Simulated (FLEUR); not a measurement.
# FeCo (Wairauite): magnetism against the volume, part 3 of 3

How does the volume change the magnetic state of FeCo (Wairauite)?

FLEUR MaX-R8.1; PBE; all-electron FLAPW, Dirac cores, scalar-relativistic bands.

So far, largest spin moment in the muffin-tin sphere (μB): step 2 (factor 1, start ferro ++) 2.85; step 3 (factor 1, start antiferro q=(0,1/2,1/2) +-+-) 2.74; step 5 (factor 1.12, start ferro ++) 2.97.

### Step 6. Factor 1.12, start antiferro q=(0,1/2,1/2) +-+-

The k list default-1 (kpts.xml, not shown) is a Γ-centred 10×5×10 mesh.

Input file inp.xml:

```
<?xml version="1.0" encoding="UTF-8" standalone="no"?>
<fleurInput fleurInputVersion="0.39">
   <comment>
      FeCo
   </comment>
   <calculationSetup>
      <cutoffs Kmax="3.76" Gmax="11.3" GmaxXC="11.3" numbands="0"/>
      <scfLoop itmax="110" minDistance="0.00002" maxIterBroyd="15" imix="Anderson" alpha="0.05" precondParam="0.0" spinf="2.0" sdNocoIR="T"/>
      <coreElectrons ctail="T" frcor="F" kcrel="0" coretail_lmax="0"/>
      <xcFunctional name="pbe" relativisticCorrections="F"/>
      <magnetism jspins="2"/>
      <soc l_soc="F" theta="0.0" phi="0.0" spav="F"/>
      <expertModes spex="0" secvar="F"/>
      <geometryOptimization l_f="F" forcealpha="1.0" forcemix="BFGS" epsdisp="0.00001" epsforce="0.00001"/>
      <ldaU l_linMix="F" mixParam="0.05" spinf="1.0"/>
   </calculationSetup>
   <cell>
      <bzIntegration valenceElectrons="66.0" mode="hist" fermiSmearingEnergy="0.00183747">
         <kPointListSelection listName="default-1"/>
         <xi:include xmlns:xi="http://www.w3.org/2001/XInclude" href="kpts.xml"> </xi:include>
      </bzIntegration>
      <xi:include xmlns:xi="http://www.w3.org/2001/XInclude" href="sym.xml"> </xi:include>
      <bulkLattice scale="1.0">
         <bravaisMatrix>
            <row-1>    5.6068006494395286     0.0000000000000000     0.0000000000000000</row-1>
            <row-2>    0.0000000000000000    11.2136012988790572     0.0000000000000000</row-2>
            <row-3>    0.0000000000000000     5.6068006494395286     5.6068006494395286</row-3>
         </bravaisMatrix>
      </bulkLattice>
   </cell>
   <atomSpecies>
      <species name="Iron (Fe) 2.801" element="Fe" atomicNumber="26">
         <mtSphere radius="2.18" gridPoints="721" logIncrement="0.017"/>
         <atomicCutoffs lmax="8" lnonsphr="6"/>
         <electronConfig flipSpins="F">
            <coreConfig>(1s1/2) (2s1/2) (2p1/2) (2p3/2)</coreConfig>
            <valenceConfig>(3s1/2) (3p1/2) (3p3/2) (4s1/2) (3d3/2) (3d5/2)</valenceConfig>
            <stateOccupation state="(3d3/2)" spinUp="1.4005" spinDown="0.9995"/>
            <stateOccupation state="(3d5/2)" spinUp="3.0" spinDown="0.6"/>
         </electronConfig>
         <energyParameters s="4" p="4" d="3" f="4"/>
         <lo type="SCLO" l="0" n="3" eDeriv="0"/>
         <lo type="SCLO" l="1" n="3" eDeriv="0"/>
      </species>
      <species name="Iron (Fe) -2.801" element="Fe" atomicNumber="26">
         <mtSphere radius="2.18" gridPoints="721" logIncrement="0.017"/>
         <atomicCutoffs lmax="8" lnonsphr="6"/>
         <electronConfig flipSpins="F">
            <coreConfig>(1s1/2) (2s1/2) (2p1/2) (2p3/2)</coreConfig>
            <valenceConfig>(3s1/2) (3p1/2) (3p3/2) (4s1/2) (3d3/2) (3d5/2)</valenceConfig>
            <stateOccupation state="(3d3/2)" spinUp="0.9995" spinDown="1.4005"/>
            <stateOccupation state="(3d5/2)" spinUp="0.6" spinDown="3.0"/>
         </electronConfig>
         <energyParameters s="4" p="4" d="3" f="4"/>
         <lo type="SCLO" l="0" n="3" eDeriv="0"/>
         <lo type="SCLO" l="1" n="3" eDeriv="0"/>
      </species>
      <species name="Cobalt (Co2.000" element="Co" atomicNumber="27">
         <mtSphere radius="2.18" gridPoints="721" logIncrement="0.017"/>
         <atomicCutoffs lmax="8" lnonsphr="6"/>
         <electronConfig flipSpins="F">
            <coreConfig>(1s1/2) (2s1/2) (2p1/2) (2p3/2)</coreConfig>
            <valenceConfig>(3s1/2) (3p1/2) (3p3/2) (4s1/2) (3d3/2) (3d5/2)</valenceConfig>
            <stateOccupation state="(3d3/2)" spinUp="1.5" spinDown="1.3"/>
            <stateOccupation state="(3d5/2)" spinUp="3.0" spinDown="1.2"/>
         </electronConfig>
         <energyParameters s="4" p="4" d="3" f="4"/>
         <lo type="SCLO" l="0" n="3" eDeriv="0"/>
         <lo type="SCLO" l="1" n="3" eDeriv="0"/>
      </species>
      <species name="Cobalt (Co-2.000" element="Co" atomicNumber="27">
         <mtSphere radius="2.18" gridPoints="721" logIncrement="0.017"/>
         <atomicCutoffs lmax="8" lnonsphr="6"/>
         <electronConfig flipSpins="F">
            <coreConfig>(1s1/2) (2s1/2) (2p1/2) (2p3/2)</coreConfig>
            <valenceConfig>(3s1/2) (3p1/2) (3p3/2) (4s1/2) (3d3/2) (3d5/2)</valenceConfig>
            <stateOccupation state="(3d3/2)" spinUp="1.3" spinDown="1.5"/>
            <stateOccupation state="(3d5/2)" spinUp="1.2" spinDown="3.0"/>
         </electronConfig>
         <energyParameters s="4" p="4" d="3" f="4"/>
         <lo type="SCLO" l="0" n="3" eDeriv="0"/>
         <lo type="SCLO" l="1" n="3" eDeriv="0"/>
      </species>
   </atomSpecies>
   <atomGroups>
      <atomGroup species="Iron (Fe) 2.801">
         <relPos label="                   1">1.000/2.000 .0000000000 1.000/2.000</relPos>
         <force calculate="T" relaxXYZ="TTT"/>
      </atomGroup>
      <atomGroup species="Iron (Fe) -2.801">
         <relPos label="                   2">1.000/2.000 1.000/2.000 1.000/2.000</relPos>
         <force calculate="T" relaxXYZ="TTT"/>
      </atomGroup>
      <atomGroup species="Cobalt (Co2.000">
         <relPos label="                   3">.0000000000 .0000000000 .0000000000</relPos>
         <force calculate="T" relaxXYZ="TTT"/>
      </atomGroup>
      <atomGroup species="Cobalt (Co-2.000">
         <relPos label="                   4">.0000000000 1.000/2.000 .0000000000</relPos>
         <force calculate="T" relaxXYZ="TTT"/>
      </atomGroup>
   </atomGroups>
   <output dos="F" band="F" slice="F">
      <bandDOS minEnergy="-.5*Htr" maxEnergy="0.5*Htr" sigma="0.015" storeEVData="T"/>
      <plotting iplot="0" polar="F">
         <plot TwoD="T" vec1="  1.0  0.0  0.0" vec2="  0.0  1.0  0.0" vec3="  0.0  0.0  1.0" zero="  0.0  0.0  0.0" file="plot"/>
      </plotting>
      <moessbauerParams electricFieldGradient="F" isomerShift="F" coreHyperfine="F" valenceHyperfine="F"/>
   </output>
</fleurInput>
```

Input file crystal.txt:

```
FeCo
&input film=F cartesian=F /
2.96699112980  0.00000000000  0.00000000000
0.00000000000  5.93398225960  0.00000000000
0.00000000000  2.96699112980  2.96699112980
1.8897261246
1.0 1.0 1.0

4
26 0.50000000000  0.00000000000  0.50000000000 : 2.801
26 0.50000000000  0.50000000000  0.50000000000 : -2.801
27 0.00000000000  0.00000000000  0.00000000000 : 2.000
27 0.00000000000  0.50000000000  0.00000000000 : -2.000

&kpt div1=10 div2=5 div3=10 gamma=T /
```

Started as:

```
OMP_NUM_THREADS=1 inpgen -f crystal.txt > inpgen.log  # inp.xml is then edited as shown
OMP_NUM_THREADS=1 mpirun -n 4 fleur_MPI > fleur.log
```

Output:

```text
[banner, memory and clock lines left out]
Welcome to FLEUR        (www.flapw.de)
      MaX-Release 8.1          (www.max-centre.eu)

 ========== k-point set info ==========
 Selected k-point list: default-1
 k-point list type: mesh
 10 x 5 x 10
 Number of k points: 156

 [... set-up left out ...]
 Iteration:     1   Distance:      22.24569642 me/bohr^3
 Iteration:     2   Distance:      10.43425633 me/bohr^3
 Iteration:     3   Distance:      11.77428603 me/bohr^3
 Iteration:     4   Distance:       7.84309550 me/bohr^3
 Iteration:     5   Distance:      10.47711679 me/bohr^3
[...]
<sumOfEigenvalues value="    -3080.4548831695">
               <coreElectrons value="-3021.9361819455"/>
               <valenceElectrons value="-58.5187012240"/>
            </sumOfEigenvalues>
         [... left out ...]
            <freeEnergy value="-5332.5057463503"/>
            <extrapolationTo0K value="-5332.5049461704"/>
         </totalEnergy>
         <densityConvergence units="me/bohr^3">
            <chargeDensity spin="1" distance="0.0000095339"/>
            <chargeDensity spin="2" distance="0.0000097813"/>
            <overallChargeDensity distance="0.0000117692"/>
            <spinDensity distance="0.0000153175"/>
         </densityConvergence>
      </iteration>
```

Wall time 3.4 min (4 MPI ranks of Arm Neoverse V2, shared host); peak memory 0.38 GiB.

Numbers from this step:

| Property | Result |
| --- | --- |
| free energy | -145104.8735 eV |
| program's band gap on this mesh (in a metal only a level spacing) | 1.60e-8 eV |
| magnetization | 0 μB |
| final state | antiferromagnetic |
| largest moment | 2.923 μB |

After 40 cycles the largest moment stands at 2.92 μB.

### Step 7. All points

In all 27 runs were made at the factors 0.88, 0.91, 0.94, 0.97, 1, 1.03, 1.06, 1.09 and 1.12, of which 25 converged. The tables hold the factors at which the parallel start converged, and CPU times count converged runs alone. Differences are of free energies.

Final states:

```
volume factor       ferro ++  antiferro q=(0,1/2,1/2) +-+-  no spin polarisation  CPU time (s)
         0.88  ferromagnetic                             -          non-magnetic          55.1
         0.91  ferromagnetic                             -          non-magnetic         53.37
         0.94  ferromagnetic             antiferromagnetic          non-magnetic         927.3
         0.97  ferromagnetic             antiferromagnetic          non-magnetic         856.5
            1  ferromagnetic             antiferromagnetic          non-magnetic         764.5
         1.03  ferromagnetic             antiferromagnetic          non-magnetic         786.9
         1.06  ferromagnetic             antiferromagnetic          non-magnetic         792.5
         1.09  ferromagnetic             antiferromagnetic          non-magnetic         820.6
         1.12  ferromagnetic             antiferromagnetic          non-magnetic           881
```

The energy over the lowest point, ferro ++ by volume factor:

```
volume factor  energy over the lowest point, ferro ++ (meV a primitive cell)
       0.8800                                                            221
       0.9100                                                            108
       0.9400                                                           37.4
       0.9700                                                           3.19
       1.0000                                                              0
       1.0300                                                           20.3
       1.0600                                                           59.2
       1.0900                                                            119
       1.1200                                                            190
```

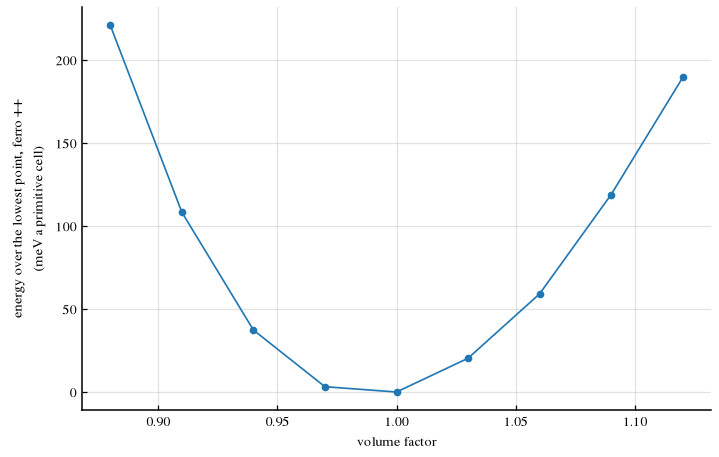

Energy over the lowest point, ferro ++ against volume factor.

Largest sphere moment against volume factor:

```
volume factor  ferro ++ (μB)  antiferro q=(0,1/2,1/2) +-+- (μB)
       0.8800           2.67                                  -
       0.9100           2.73                                  -
       0.9400           2.77                               2.58
       0.9700           2.81                               2.67
       1.0000           2.85                               2.74
       1.0300           2.88                               2.79
       1.0600           2.92                               2.84
       1.0900           2.95                               2.88
       1.1200           2.97                               2.92
```

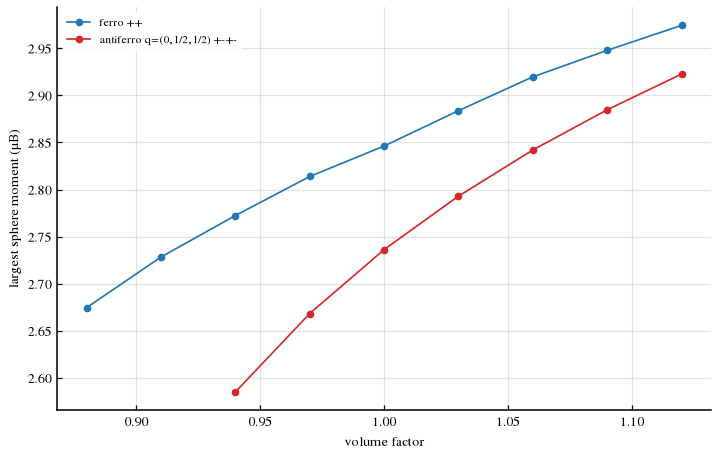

Largest sphere moment, plotted against volume factor.

Table of net moment, ferro ++ by volume factor:

```
volume factor  net moment, ferro ++ (μB a primitive cell)
       0.8800                                        4.37
       0.9100                                        4.43
       0.9400                                        4.49
       0.9700                                        4.53
       1.0000                                        4.56
       1.0300                                        4.61
       1.0600                                        4.65
       1.0900                                        4.69
       1.1200                                        4.72
```

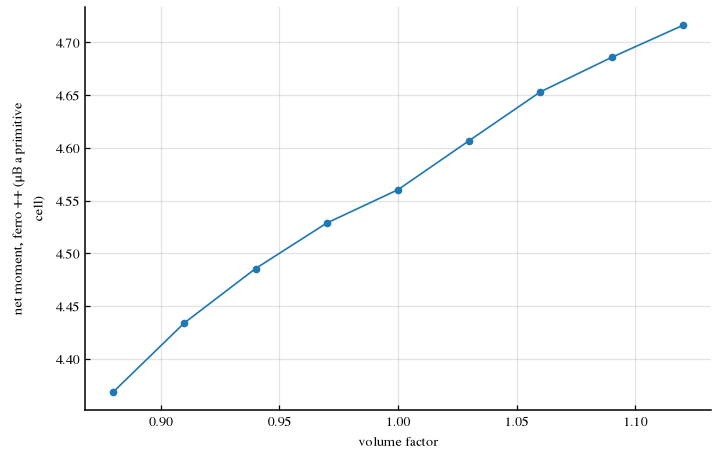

Net moment, ferro ++, plotted against volume factor.

Energy less that of the parallel start against volume factor; values in meV a seeded atom:

```
volume factor  antiferro q=(0,1/2,1/2) +-+-  no spin polarisation
       0.8800                             -                   436
       0.9100                             -                   484
       0.9400                           270                   529
       0.9700                           281                   571
       1.0000                           291                   612
       1.0300                           298                   650
       1.0600                           305                   687
       1.0900                           310                   722
       1.1200                           314                   756
```

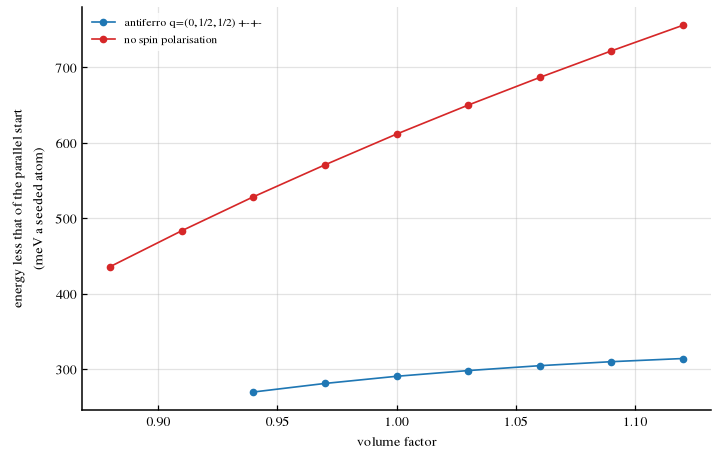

Energy less that of the parallel start against volume factor.

### Step 8. Results

| Property | Result |
| --- | --- |
| largest moment, parallel start | 2.67 μB at 0.88, 2.97 μB at 1.12 |
| net moment, parallel start | 4.37 to 4.72 μB a primitive cell |
| start antiferro q=(0,1/2,1/2) +-+- less the parallel start | +269.7 meV at 0.94, +314.1 meV at 1.12, a seeded atom |
| spinless run less the parallel start | +436.0 meV at 0.88, +755.9 meV at 1.12, a seeded atom |

What this shows: The largest moment of the parallel start goes from 2.67 μB at 0.88 to 2.97 μB at 1.12. Its energy is least at 1 of the points run. The start antiferro q=(0,1/2,1/2) +-+- lies over the parallel start at every point where both finished. The spinless run lies over the parallel start at every point where both finished. The opposed order is one of several, taken for its small cell; another can lie lower, so the scan does not name the ground state. Atoms were not relaxed at any point.

[Logs and program files are shortened in this print: banners, set-up blocks, solver, clock and traceback lines can be left out without a mark of their own.]

[Logs are printed without paths, hosts, clocks, repeated set-up lines and the standing remarks that a program may print on its own settings, such as how far it seeks lower states.]

[Hosts, paths, dates, database ids (printed as entryN), source tags and the programs' standing remarks are cut or masked in the printed files.]

[Where a cell is said to come from a database of computed structures, the database is the Materials Project.]
